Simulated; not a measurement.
# CHAl+ (quartet): the correlation ladder, cc-pVDZ, part 2 of 2

Gaussian basis; cc-pVDZ, core rule «outside noble gas», up to 6 orbitals frozen. Earlier steps stand in the parts before.

## 10. CCSDTQ on ROHF

in.yaml reads:

```yaml
crystal:
  periodic: [false, false, false]
  atoms:
    - {symbol: Al, position_ang: [0.000000, 0.000000, 0.105100]}
    - {symbol: C, position_ang: [0.000000, 0.000000, -1.811100]}
    - {symbol: H, position_ang: [0.000000, 0.000000, 1.706000]}
basis:
  gaussian: {orbitals: cc-pVDZ}
total_charge: 1
magnetization: {spin_polarized: false, initial_magnetization: 3}
correlation: {method: ccsdtq, electrons: outside_noble_gas}
```

Run with:

```sh
dft run in.yaml --threads 2 --pin off --events-out ev --progress --plain --max-ram 47616MiB --backend cuda --devices 0, --max-vram 37GiB
```

Standard output (excerpt; [...] marks lines left out):

```text
Functional definition: HF
  name "HF"
  cite "Fock, Z. Phys. 61, 126 (1930) doi:10.1007/BF01340294"
  parent pbe
[...]
662 factors; integrals over basis functions are off by at most 2.1e-7 eV
[...]
mean field -7617.79241210 eV, -279.9487076194 hartree, gradient 1.9e-6 eV, S^2 3.750000; 0 other end points of the search recorded, 0 dependent functions left out
6 core orbitals not correlated: weight in the atoms' cores, before any rotation towards them, 1.000 or more for the frozen orbitals, at most 0.000 for the correlated occupied ones
reference -7617.79241210 eV, -279.9487076194 hartree; 5, 2 occupied and 26, 29 virtual orbitals, 662 factors
second order -2.62255852 eV of doubles, -0.02545896 eV of singles
cycle   1  -3.14283620 eV  change   -4.9e-1 eV  update   6.5e-2
[...]
cycle  19  -3.49967857 eV  change   -1.7e-7 eV  update   7.5e-7
Total energy: -7621.29209067 eV, -280.0773184348 hartree
```

Run time: 21 s. Hardware: 1 × H100 (card shared with other runs) with 2 threads of AMD EPYC 7R13, shared host; peak host memory 0.85 GiB.

From the report: correlation -3.4997 eV; T1 0.032; largest double amplitude 0.07.

## 11. CCSDTQ on UHF

in.yaml, as its differences from that of step 10:

```diff
@@ -9,3 +9,3 @@
 total_charge: 1
-magnetization: {spin_polarized: false, initial_magnetization: 3}
+magnetization: {spin_polarized: true, initial_magnetization: 3}
 correlation: {method: ccsdtq, electrons: outside_noble_gas}
```

Same command.

Standard output (excerpt; [...] marks lines left out):

```text
Functional definition: HF
  name "HF"
  cite "Fock, Z. Phys. 61, 126 (1930) doi:10.1007/BF01340294"
  parent pbe
[...]
662 factors; integrals over basis functions are off by at most 2.1e-7 eV
[...]
mean field -7617.82909883 eV, -279.9500558322 hartree, gradient 2.3e-6 eV, S^2 3.753039; 0 other end points of the search recorded, 0 dependent functions left out
6 core orbitals not correlated: weight in the atoms' cores, before any rotation towards them, 1.000 or more for the frozen orbitals, at most 0.000 for the correlated occupied ones
reference -7617.82909883 eV, -279.9500558322 hartree; 5, 2 occupied and 26, 29 virtual orbitals, 662 factors
second order -2.60840316 eV of doubles, -0.00000000 eV of singles
cycle   1  -3.10084248 eV  change   -4.9e-1 eV  update   6.5e-2
[...]
cycle  19  -3.46384792 eV  change   -7.7e-8 eV  update   7.9e-7
Total energy: -7621.29294676 eV, -280.0773498954 hartree
```

It took 21 s on 1 × H100 (card shared with other runs) with 2 threads of AMD EPYC 7R13, shared host; peak host memory 0.85 GiB.

From the report: ⟨S²⟩ of the determinant 3.753 (pure quartet: 3.75); correlation -3.4638 eV; T1 0.031; largest double amplitude 0.07.

## 12. CASSCF and MRCISD+Q, 7 electrons in 9 orbitals

in.yaml, as its differences from that of step 11:

```diff
@@ -9,3 +9,3 @@
 total_charge: 1
-magnetization: {spin_polarized: true, initial_magnetization: 3}
-correlation: {method: ccsdtq, electrons: outside_noble_gas}
+magnetization: {spin_polarized: false, initial_magnetization: 3}
+correlation: {method: fic_mrcisd_q, electrons: outside_noble_gas, active_space: {window: {electrons: 7, orbitals: 9}, shells: [{species: Al, l: s, shell: 3}, {species: Al, l: p, shell: 3}, {species: C, l: s, shell: 2}, {species: C, l: p, shell: 2}, {species: H, l: s, shell: 1}]}}
```

Run with:

```sh
dft run in.yaml --threads 1 --pin off --events-out ev --progress --plain --max-ram 3968MiB --backend cpu
```

Standard output (excerpt; [...] marks lines left out):

```text
Functional definition: HF
  name "HF"
  cite "Fock, Z. Phys. 61, 126 (1930) doi:10.1007/BF01340294"
  parent pbe
[...]
662 factors; integrals over basis functions are off by at most 2.1e-7 eV
[...]
mean field -7617.79241210 eV, -279.9487076194 hartree, gradient 1.9e-6 eV, S^2 3.750000; 0 other end points of the search recorded, 0 dependent functions left out
reference -7617.79241210 eV, -279.9487076194 hartree; 11, 8 occupied and 26, 29 virtual orbitals, 662 factors
state -7619.40966435 eV, -280.0081405434 hartree
contracted CI cycle   1: correlation 0.00000000 eV, 0.0000000000 hartree, residual 1.02e1 eV
contracted CI cycle   2: correlation -1.72945445 eV, -0.0635562786 hartree, residual 1.98e0 eV
contracted CI cycle   3: correlation -1.79653184 eV, -0.0660213273 hartree, residual 4.93e-1 eV
contracted CI cycle   4: correlation -1.80081249 eV, -0.0661786384 hartree, residual 1.33e-1 eV
contracted CI cycle   5: correlation -1.80109729 eV, -0.0661891045 hartree, residual 3.26e-2 eV
contracted CI cycle   6: correlation -1.80111427 eV, -0.0661897287 hartree, residual 7.40e-3 eV
contracted CI cycle   7: correlation -1.80111514 eV, -0.0661897605 hartree, residual 1.74e-3 eV
contracted CI cycle   8: correlation -1.80111518 eV, -0.0661897622 hartree, residual 4.53e-4 eV
state -7619.40966435 eV, -280.0081405434 hartree; corrected -7621.27703007 eV, -280.0767649680 hartree
Total energy: -7621.27703007 eV, -280.0767649680 hartree
Checks for a lower state left out: starts, orbital_swaps
```

Run time: 3.4 s. Hardware: 1 thread of AMD EPYC 7R13, shared host; peak memory 0.36 GiB.

From the report: 1,184 determinants; active occupations 1.97, 1.96, 1.00, 0.99, 0.99, 0.04, 0.02, 0.02, 0.02.

## 13. CASSCF and NEVPT2, 7 electrons in 9 orbitals

in.yaml reads:

```yaml
crystal:
  periodic: [false, false, false]
  atoms:
    - {symbol: Al, position_ang: [0.000000, 0.000000, 0.105100]}
    - {symbol: C, position_ang: [0.000000, 0.000000, -1.811100]}
    - {symbol: H, position_ang: [0.000000, 0.000000, 1.706000]}
basis:
  gaussian: {orbitals: cc-pVDZ}
total_charge: 1
magnetization: {spin_polarized: false, initial_magnetization: 3}
correlation: {method: sc_nevpt2, electrons: outside_noble_gas, active_space: {window: {electrons: 7, orbitals: 9}, shells: [{species: Al, l: s, shell: 3}, {species: Al, l: p, shell: 3}, {species: C, l: s, shell: 2}, {species: C, l: p, shell: 2}, {species: H, l: s, shell: 1}]}}
```

The command is unchanged.

Standard output:

```text
Functional definition: HF
  name "HF"
  cite "Fock, Z. Phys. 61, 126 (1930) doi:10.1007/BF01340294"
  parent pbe
  exchange = exact_x
  correlation = 0
662 factors; integrals over basis functions are off by at most 2.1e-7 eV
mean field evaluation 1: about -7615.2152 eV, gradient 1.5e1 eV
mean field evaluation 2: about -7615.2170 eV, gradient 1.5e1 eV
mean field evaluation 4: about -7617.5091 eV, gradient 4.0e0 eV
mean field evaluation 8: about -7617.7923 eV, gradient 1.1e-1 eV
mean field -7617.79241210 eV, -279.9487076194 hartree, gradient 1.9e-6 eV, S^2 3.750000; 0 other end points of the search recorded, 0 dependent functions left out
reference -7617.79241210 eV, -279.9487076194 hartree; 11, 8 occupied and 26, 29 virtual orbitals, 662 factors
state -7619.40966435 eV, -280.0081405434 hartree
state -7619.40966435 eV, -280.0081405434 hartree; corrected -7620.77746518 eV, -280.0584062968 hartree
Total energy: -7620.77746518 eV, -280.0584062968 hartree
Checks for a lower state left out: starts, orbital_swaps
```

It took 1.9 s on 1 thread of AMD EPYC 7R13, shared host.

From the report: 1,184 determinants; active occupations 1.97, 1.96, 1.00, 0.99, 0.99, 0.04, 0.02, 0.02, 0.02.

## 14. Full CI

in.yaml reads:

```yaml
crystal:
  periodic: [false, false, false]
  atoms:
    - {symbol: Al, position_ang: [0.000000, 0.000000, 0.105100]}
    - {symbol: C, position_ang: [0.000000, 0.000000, -1.811100]}
    - {symbol: H, position_ang: [0.000000, 0.000000, 1.706000]}
basis:
  gaussian: {orbitals: cc-pVDZ}
total_charge: 1
magnetization: {spin_polarized: false, initial_magnetization: 3}
correlation: {method: fci, electrons: outside_noble_gas}
```

Run with:

```sh
dft run in.yaml --threads 2 --pin off --events-out ev --progress --plain --max-ram 47616MiB --backend cuda --devices 0, --max-vram 37GiB
```

Standard output:

```text
Functional definition: HF
  name "HF"
  cite "Fock, Z. Phys. 61, 126 (1930) doi:10.1007/BF01340294"
  parent pbe
  exchange = exact_x
  correlation = 0
662 factors; integrals over basis functions are off by at most 2.1e-7 eV
mean field evaluation 1: about -7615.2152 eV, gradient 1.5e1 eV
mean field evaluation 2: about -7615.2170 eV, gradient 1.5e1 eV
mean field evaluation 4: about -7617.5092 eV, gradient 4.0e0 eV
mean field evaluation 8: about -7617.7923 eV, gradient 1.1e-1 eV
mean field -7617.79241210 eV, -279.9487076194 hartree, gradient 1.9e-6 eV, S^2 3.750000; 0 other end points of the search recorded, 0 dependent functions left out
mean field evaluation 16: about -7615.2537 eV, gradient 1.5e1 eV
6 core orbitals not correlated: weight in the atoms' cores, before any rotation towards them, 1.000 or more for the frozen orbitals, at most 0.000 for the correlated occupied ones
reference -7617.79241210 eV, -279.9487076194 hartree; 5, 2 occupied and 26, 29 virtual orbitals, 662 factors
state -7621.29184790 eV, -280.0773095133 hartree
Total energy: -7621.29184790 eV, -280.0773095133 hartree
```

Wall time 55 s (1 × H100 (card shared with other runs) with 2 threads of AMD EPYC 7R13, shared host); peak host memory 1.4 GiB.

From the report: 19,779,697 determinants, symmetry A2.

## 15. Natural occupations

Natural occupations of the FCI state about the gap (report; correlated orbitals 1 to 10): 1.952, 1.936, 0.991, 0.983, 0.983, 0.043, 0.021, 0.021, 0.015, 0.008. The count of effectively unpaired electrons, Σ n²(2 − n)², is 3.03; a single determinant of this spin has 3.

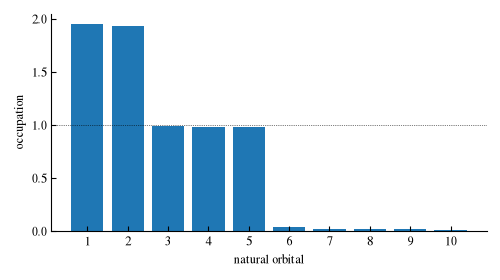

Natural occupations of the FCI state.

## 16. All levels against the top one

The yardstick is full CI for this spin, exact in this basis with these frozen cores. Rows without a time come out of other runs: HF, MP2 and CCSD of CCSD(T), CCSDT of CCSDT(Q), CASSCF and MRCISD of the multireference runs.

Differences are taken before rounding.

```
          method  energy from the lowest RHF (meV)  from FCI (meV)        time
             RHF                               0.0         +3499.5            
             UHF                             -36.7         +3462.8            
            RMP2                           -2648.0          +851.5            
            UMP2                           -2645.1          +854.4            
            CISD                           -3280.2          +219.2       1.3 s
           RCCSD                           -3381.4          +118.1            
           UCCSD                           -3382.8          +116.6            
        RCCSD(T)                           -3465.6           +33.8       0.6 s
        UCCSD(T)                           -3466.5           +33.0      0.54 s
         BCCD(T)                           -3466.9           +32.5      0.73 s
          RCCSDT                           -3493.6            +5.8            
          UCCSDT                           -3494.5            +4.9            
          CISDTQ                           -3495.6            +3.8  34 s (GPU)
       RCCSDT(Q)                           -3498.6            +0.9       3.6 s
       UCCSDT(Q)                           -3499.8            -0.3       3.3 s
         RCCSDTQ                           -3499.7            -0.2  21 s (GPU)
         UCCSDTQ                           -3500.6            -1.1  21 s (GPU)
  CASSCF valence                           -1617.3         +1882.2            
  NEVPT2 valence                           -2985.1          +514.4       1.9 s
  MRCISD valence                           -3418.4           +81.1            
MRCISD+Q valence                           -3484.7           +14.8       3.4 s
             FCI                           -3499.5               0  55 s (GPU)
```

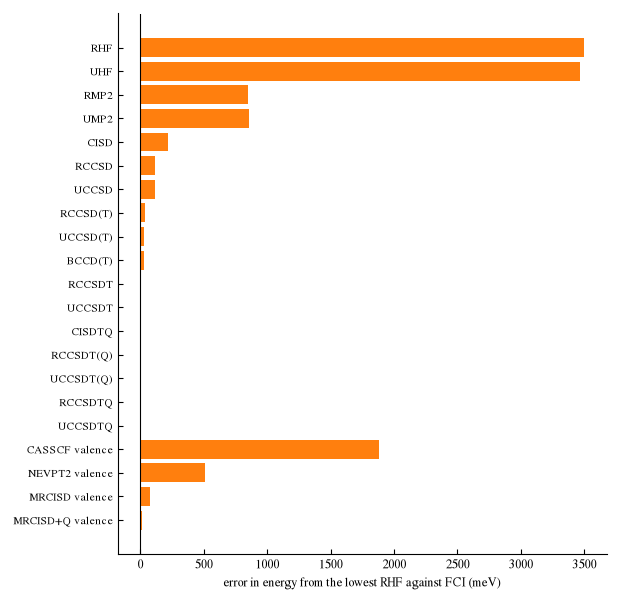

Error of each method against FCI.

Some runs used a GPU and others CPU threads alone; cost is compared among the CPU runs only.

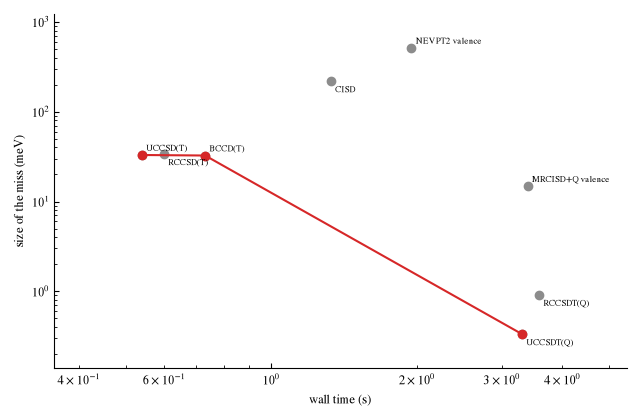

Accuracy for the time spent; red marks the levels that beat every quicker one drawn. Times are from a shared host.

## 17. Results

This closing draws on all 2 parts.

| quantity | value |
| --- | --- |
| FCI below the RHF energy | -3.4995 eV |
| RMP2 from FCI | +851.5 meV |
| UMP2 from FCI | +854.4 meV |
| RCCSD from FCI | +118.1 meV |
| RCCSD(T) from FCI | +33.8 meV |
| UCCSD(T) from FCI | +33.0 meV |
| RCCSDT(Q) from FCI | +0.9 meV |
| UCCSDT(Q) from FCI | -0.3 meV |
| NEVPT2 valence from FCI | +514.4 meV |
| MRCISD+Q valence from FCI | +14.8 meV |
| levels within 1 kcal/mol (43 meV) | RCCSD(T), UCCSD(T), BCCD(T), RCCSDT, UCCSDT, CISDTQ, RCCSDT(Q), UCCSDT(Q), RCCSDTQ, UCCSDTQ, MRCISD+Q valence |
| T1 diagnostic | 0.029 |
| effectively unpaired electrons | 3.03 |

What this shows: RCCSD(T) lands +33.8 meV from the yardstick (1.0 % of the correlation energy). One determinant dominates. Of the multireference levels listed MRCISD+Q valence comes nearest in total energy (+14.8 meV), which doesn't show that its space is the better one. These misses are within one basis, not against nature; the frozen cores of restricted and unrestricted runs differ, which can shift their rows.

For cost: UCCSDT(Q) gets within 0.3 meV in 3.3 s; the quickest level in the cost chart, UCCSD(T), takes 0.54 s and misses by 33.0 meV.
